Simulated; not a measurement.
# CdMoO4 (I4_1/a): band gap by G0W0 on LDA

Wanted: the gap of CdMoO4 (I4_1/a) with a many-body correction, and the time that it takes.

Main program and level: unnamed code; LDA, then G0W0 on it, plane waves, PAW.

### 1. Starting point

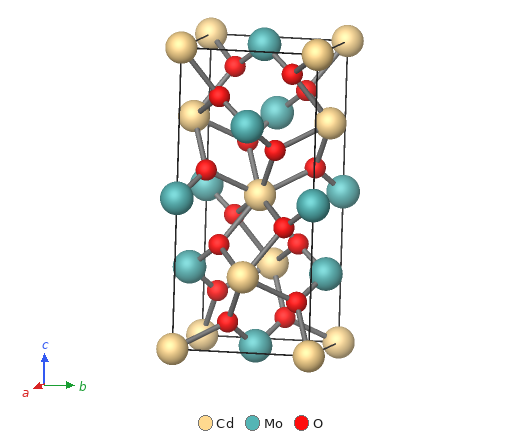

Start, viewed slightly off an axis; cadmium orange, molybdenum teal, oxygen red. This picture shows the conventional cell, with its axes. Some periodic images of atoms are drawn too.

Geometry: measured cell, ions relaxed with LDA. The runs that relaxed it are not among those shown. The default PAW set here is soft_2. Its files were made with PBE.

### 2. The LDA band structure

Levels along a band path and on the mesh show where this functional puts the band edges.

This step: DFT, LDA, plane waves, PAW.

The input, input.yaml:

```yaml
crystal:
  lattice:
    - [-2.578, 2.578, 5.598]
    - [2.578, -2.578, 5.598]
    - [2.578, 2.578, -5.598]
  atoms:
    - { symbol: Cd, position: [0.75, 0.25, 0.5] }
    - { symbol: Cd, position: [0.0, 0.0, 0.0] }
    - { symbol: Mo, position: [0.25, 0.75, 0.5] }
    - { symbol: Mo, position: [0.5, 0.5, 0.0] }
    - { symbol: O, position: [0.0069584136, 0.907320453, 0.5872757431] }
    - { symbol: O, position: [0.657320453, 0.57004471, 0.4003620394] }
    - { symbol: O, position: [0.32004471, 0.4196826705, 0.4127242569] }
    - { symbol: O, position: [0.1696826705, 0.2569584136, 0.5996379606] }
    - { symbol: O, position: [0.7430415864, 0.342679547, 0.9127242569] }
    - { symbol: O, position: [0.092679547, 0.67995529, 0.0996379606] }
    - { symbol: O, position: [0.42995529, 0.8303173295, 0.0872757431] }
    - { symbol: O, position: [0.5803173295, 0.9930415864, 0.9003620394] }
kpoints:
  mp_grid: { grid: [6, 6, 6] }
  band_path:
    path:
      - [[0.0, 0.0, 0.0], [0.0, 0.0, 0.5], [0.25, 0.25, 0.25], [0.0, 0.5, 0.0], [0.0, 0.0, 0.0], [0.5, 0.5, -0.5], [0.30302004, 0.69697996, -0.30302004]]
      - [[-0.30302004, 0.30302004, 0.30302004], [0.0, 0.0, 0.0]]
      - [[0.0, 0.0, 0.5], [-0.10604008, 0.10604008, 0.5]]
      - [[0.5, 0.5, -0.10604008], [0.5, 0.5, -0.5]]
    npoints: 10
hamiltonian:
  xc: lda
scf:
  occupations: { method: fermi_dirac, width: 0.02 }
  n_extra_bands: 8
output:
  eigenvalues: true
  write_density: true
  write_potential: true
  elf: true
  volumetric_format: npy
```

Launch:

```sh
dft run input.yaml --threads 3 --pin off --max-ram 92160MiB --backend cuda --events-out ev --progress --plain --runs-dir out --devices 1 --max-vram 13GiB
```

Numbers of over 12 decimals in the logs are rounded to 6 here.

The program printed:

```text
scf.n_extra_bands = 8 over 58 filled bands (N_el = 116.0): the run solves 66 bands
GPUs: using 1 of 1 available (devices: 1).
Engine: dft, x86_64-unknown-linux-gnu
Pseudopotentials: kind: paw
Pseudopotential: Cd, paw, valence charge 20, recommended cutoff 420 eV (normal), Cd.paw
Pseudopotential: Mo, paw, valence charge 14, recommended cutoff 420 eV (normal), Mo.paw
Pseudopotential: O, paw, valence charge 6, recommended cutoff 420 eV (normal), O.paw
Functional definition: SPW92
  exchange = slater_x
  correlation = pw_c
device memory: the entry about to start is reckoned to put 5.6 GiB on a device that reports 66.2 GiB free (of which the cap on the GPU budget leaves the run 13.0 GiB)
GPU FFT provider: cuFFT
GPU libraries: cuBLAS 13.8.2, cuFFT 12.4.0, cuSOLVER 12.3.4
Crystal: 12 atoms, lattice volume = 148.819 Å³
Basis set: ecut = 420 eV, 2899 PW (Γ)
Bands: 66, of which v1, the nominal top of the filled ones, is band 58 counted from 1 (57 counted from 0)
Symmetry: 8 space group operations
Space group: I41/a (ITA 88), of the structure as read, at distance tolerance 5.3e-5 Å
k-points: 36 of 216
Non-local potential: Cd, projectors of the file, l = 0: 3, l = 1: 2, l = 2: 2, l = 3: 1
Non-local potential: Mo, projectors of the file, l = 0: 3, l = 1: 2, l = 2: 2, l = 3: 1
Non-local potential: O, projectors of the file, l = 0: 2, l = 1: 2, l = 2: 1
PAW form: soft (Blöchl's): semilocal exchange-correlation on the pseudo side does not see the compensation charge
PAW frozen core: Cd, regenerated for the run's functional, and the local potential with it (the file was generated under x = pbe(κ = 0.804, μ = 0.219515), c = pbe(β = 0.066725))
PAW frozen core: Mo, regenerated for the run's functional, and the local potential with it (the file was generated under x = pbe(κ = 0.804, μ = 0.219515), c = pbe(β = 0.066725))
PAW frozen core: O, regenerated for the run's functional, and the local potential with it (the file was generated under x = pbe(κ = 0.804, μ = 0.219515), c = pbe(β = 0.066725))
PAW one-centre angular grid: Cd, 590 points (default); XC on 64 Gauss nodes
PAW one-centre angular grid: Mo, 590 points (default); XC on 64 Gauss nodes
PAW one-centre angular grid: O, 110 points (default); XC on 64 Gauss nodes
Initial density: superposition of atomic densities (neutral atoms: chi_scale 0, normalization atom), corrected by the library's trained network
Initial wavefunctions: pseudopotential atomic-orbital guess
GPU buffer pool allocated for 91125 grid points (all kernels)
GPU transforms: local potential and band sums: pruned to the plane-wave sphere, on 45×45×45
Functional: x = slater, c = lda
SCF iter   1: F=—  HF=-30364.172616 eV  |F-HF|=—  |Δ(HF+E_count)|=         —  Δρ=1.84e-2  dr2=4.24e-1  ethr=1.77e-3  ⟨swp⟩=6.6  Hψ=8892  notcnv=0
preconditioner: auto → Resta (q_TF=auto, 2.617 Å⁻¹)  ε∞=8.3  [insulator: Δε(μ)=2.146 eV  Ē_g=10.338 eV  σ=0.020 eV  W_gap=1.00  n_scr=36 (ndim 8)  ℏωp=27.9 eV  f_vac=0.048  D(μ)=0.00/eV (n_scr^D=0)  ε∞_Penn≈8.3]
SCF iter   2: F=—  HF=-30364.077686 eV  |F-HF|=—  |Δ(HF+E_count)|=   9.49e-2  Δρ=6.70e-3  dr2=7.87e-2  ethr=3.65e-4  ⟨swp⟩=2.2  Hψ=4188  notcnv=0  defer=129
SCF iter   3: F=—  HF=-30364.064425 eV  |F-HF|=—  |Δ(HF+E_count)|=   1.33e-2  Δρ=3.16e-3  dr2=1.36e-2  ethr=6.78e-5  ⟨swp⟩=2.0  Hψ=3371  notcnv=0  defer=129
SCF iter   4: F=—  HF=-30364.061254 eV  |F-HF|=—  |Δ(HF+E_count)|=   3.17e-3  Δρ=1.19e-3  dr2=2.07e-3  ethr=1.17e-5  ⟨swp⟩=2.0  Hψ=3297  notcnv=0  defer=129
SCF iter   5: F=—  HF=-30364.061033 eV  |F-HF|=—  |Δ(HF+E_count)|=   2.21e-4  Δρ=2.20e-4  dr2=8.89e-5  ethr=1.78e-6  ⟨swp⟩=2.0  Hψ=3276  notcnv=0  defer=129
SCF iter   6: F=—  HF=-30364.061478 eV  |F-HF|=—  |Δ(HF+E_count)|=   4.44e-4  Δρ=6.22e-5  dr2=5.36e-6  ethr=7.67e-8  ⟨swp⟩=2.0  Hψ=3329  notcnv=0  defer=129
SCF iter   7: F=—  HF=-30364.061480 eV  |F-HF|=—  |Δ(HF+E_count)|=   2.14e-6  Δρ=1.21e-5  dr2=2.85e-7  ethr=4.62e-9  ⟨swp⟩=2.0  Hψ=3758  notcnv=0  defer=129
SCF iter   8: F=-30364.061480 eV  HF=-30364.061480 eV  |F-HF|=3.73e-9  |Δ(HF+E_count)|=   5.63e-8  Δρ=2.83e-6  dr2=1.49e-8  ethr=8.62e-11  ⟨swp⟩=7.1  Hψ=6064  notcnv=0
SCF 1 converged in 8 iterations: F = -30364.061480 eV  dr2 = 1.49e-8
  greatest PAW one-centre occupation: 1.000 electrons in one spin orbital (limit 2), on the Cd atom at site 1 (counted from 0), in its partial waves of l = 0
device memory: the entry about to start is reckoned to put 4.2 GiB on a device that reports 48.7 GiB free (of which the cap on the GPU budget leaves the run 13.0 GiB)
NSCF: frozen V_eff on 94 k-points
SCF converged after 8 iterations
Free energy (F): -30364.061480 eV
Harris-Foulkes:  -30364.061480 eV  (|F-HF|=3.73e-9)
Internal energy: -30364.061480 eV  (E = F + TS)
E sigma→0 (E₀):  -30364.061480 eV
Fermi energy:    9.676785 eV
--- Per-component energies (eV) ---
  E_band       = -1298.426056
  E_kinetic    = 3271.509534
  E_local      = -11398.085928  (includes V_loc(G=0)·N_el)
  E_nonlocal   = 778.289621
  E_hartree    = 4679.465500
  E_xc         = -1286.077226
  E_vxc        = -1633.084516  (∫ρ·V_xc dr)
  E_paw        = -15252.220466  (= ΣΔE_a)
  E_vpaw       = -1676.004406  (= ΣTr[D̂ρ^β])
  E_aug_tail   = 0.020001  (compensation charges beyond the density's cutoff)
  E_ewald      = -11160.216658
  E_core_change = 3.254142  (= ΣΔE_core)
  E_smearing   = -0.000000  (= −TS)
  E_closure    = 0.000000  (closes the sum)
  Σ components = -30364.061480   (vs F -30364.061480, Δ=0.00e0)
--- Band table (eV; the first three rows and the last of 36) ---
  k-point 0: bands = [... 54 lower, 7.9366, 8.2674, 8.5057, 8.5057, 10.8534, 12.1239, 12.3906, 12.5476, ... 4 higher]
  k-point 1: bands = [... 54 lower, 8.0446, 8.1360, 8.2344, 8.5081, 11.2260, 12.2104, 12.3778, 12.5068, ... 4 higher]
  k-point 2: bands = [... 54 lower, 7.8334, 7.9965, 8.0182, 8.3103, 11.9045, 12.3953, 12.4109, 12.6000, ... 4 higher]
  k-point 35: bands = [... 54 lower, 8.2746, 8.2746, 8.4010, 8.4010, 11.0668, 11.0668, 12.5044, 12.5044, ... 4 higher]
```

It took 17 s on 1 × NVIDIA H100 80GB HBM3 (shared by 6 runs) with 3 threads of AMD EPYC 7R13 (Zen 3), shared host; peak memory 1 GiB; 27 s of CPU time.

Reading the cycles: dr2 is the Hartree energy of the density residual (eV), the measure of convergence; HF is the Harris–Foulkes estimate of the energy, which meets the free energy F at convergence.

This step gave:

* filled bands: 58
* gap: 2.290 eV
* valence top at: k = (0.000, 0.000, 0.100)
* conduction bottom at: k = (0.250, 0.250, -0.250)
* least direct gap: 2.341 eV

Over mesh and path the gap is 2.290 eV, from k = (0.000, 0.000, 0.100) to k = (0.250, 0.250, -0.250). The least direct gap found is 2.341 eV, at k = (0.150, 0.150, -0.150). On the 6×6×6 mesh alone the same run gives 2.310 eV, so that mesh misses an edge of LDA: 2.310 − 2.290 = +0.020 eV.

Electronic bands along the path, in eV, zero at the top of the highest nominally filled band:

| point | band 55 | band 56 | band 57 | band 58 | band 59 | band 60 | band 61 | band 62 |
| --- | --- | --- | --- | --- | --- | --- | --- | --- |
| Γ | -0.58 | -0.25 | -0.01 | -0.01 | 2.34 | 3.61 | 3.88 | 4.03 |
| X | -0.58 | -0.58 | -0.53 | -0.53 | 3.83 | 3.83 | 4.01 | 4.01 |
| P | -0.67 | -0.67 | -0.54 | -0.54 | 3.83 | 3.83 | 3.99 | 3.99 |
| N | -0.65 | -0.54 | -0.37 | -0.20 | 3.37 | 3.54 | 3.71 | 3.84 |
| Γ | -0.58 | -0.25 | -0.01 | -0.01 | 2.34 | 3.61 | 3.88 | 4.03 |
| M | -0.24 | -0.24 | -0.11 | -0.11 | 2.55 | 2.55 | 3.99 | 3.99 |
| S | -0.52 | -0.49 | -0.25 | -0.15 | 3.22 | 3.34 | 3.83 | 3.86 |
| jump to S0 | -0.52 | -0.49 | -0.25 | -0.15 | 3.22 | 3.34 | 3.83 | 3.86 |
| Γ | -0.58 | -0.25 | -0.01 | -0.01 | 2.34 | 3.61 | 3.88 | 4.03 |
| jump to X | -0.58 | -0.58 | -0.53 | -0.53 | 3.83 | 3.83 | 4.01 | 4.01 |
| R | -0.79 | -0.49 | -0.48 | -0.35 | 3.64 | 3.84 | 3.89 | 4.01 |
| jump to G | -0.79 | -0.49 | -0.48 | -0.35 | 3.64 | 3.84 | 3.89 | 4.01 |
| M | -0.24 | -0.24 | -0.11 | -0.11 | 2.55 | 2.55 | 3.99 | 3.99 |

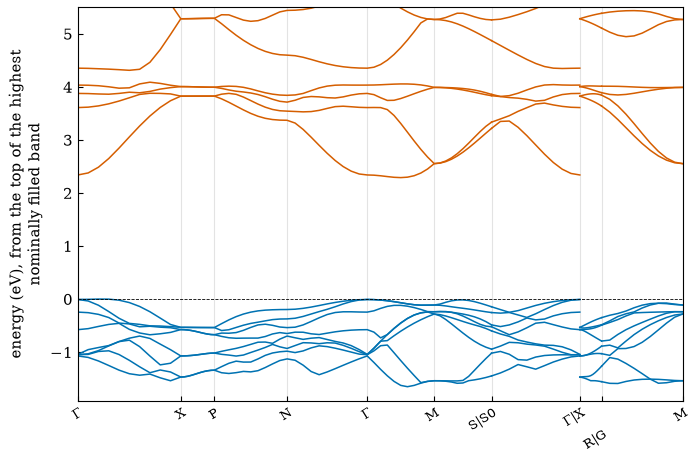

Electronic bands along the path; lines of filled and empty bands in two colours.

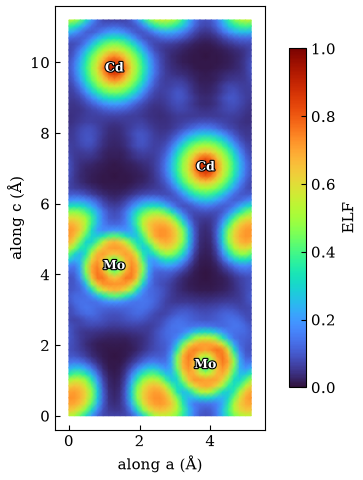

ELF in the ac plane of the conventional cell at fractional y = 0.000, with atoms of Cd and Mo within 0.2 Å of it. It is the smooth field of the valence electrons, not physical close to the nuclei. The map starts off the cell's origin, so that atoms lie inside it.

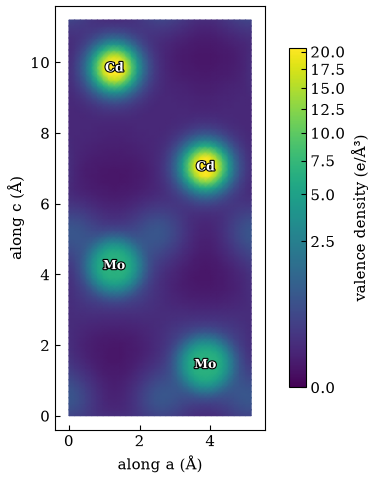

Valence density in the ac plane of the conventional cell at fractional y = 0.000, with atoms of Cd and Mo within 0.2 Å of it. It is the smooth field of the valence electrons, not physical close to the nuclei. The map starts off the cell's origin, so that atoms lie inside it. The colour scale is stretched toward low values.

[end of part 1 of 3]

[Paths, hosts, dates, memory and timing lines, banners, echoed tables and standing remarks are left out of the program output.]

[Logs are printed without paths, hosts, clocks, repeated set-up lines and the standing remarks that a program may print on its own settings, such as how far it seeks lower states.]

[Runs of the session that timed out or met a known fault of the program may be left out.]

[Cells called generated may have been cut or substituted from an entry of the Crystallography Open Database or the Materials Project.]

[Hosts, paths, dates, database ids (printed as entryN), source tags and the programs' standing remarks are cut or masked in the printed files.]

[Where an RPA ε∞ is given, it is that of the G0W0 mesh and is not shown converged in it. Names of k-points follow the symmetry that the program found, which can be lower than the space group named. Band edges on a path are those of the sampled points; other points can move an edge, and change direct to indirect where valleys lie close.]

[Hybrid gaps are those of their k-mesh and are not shown converged in it.]
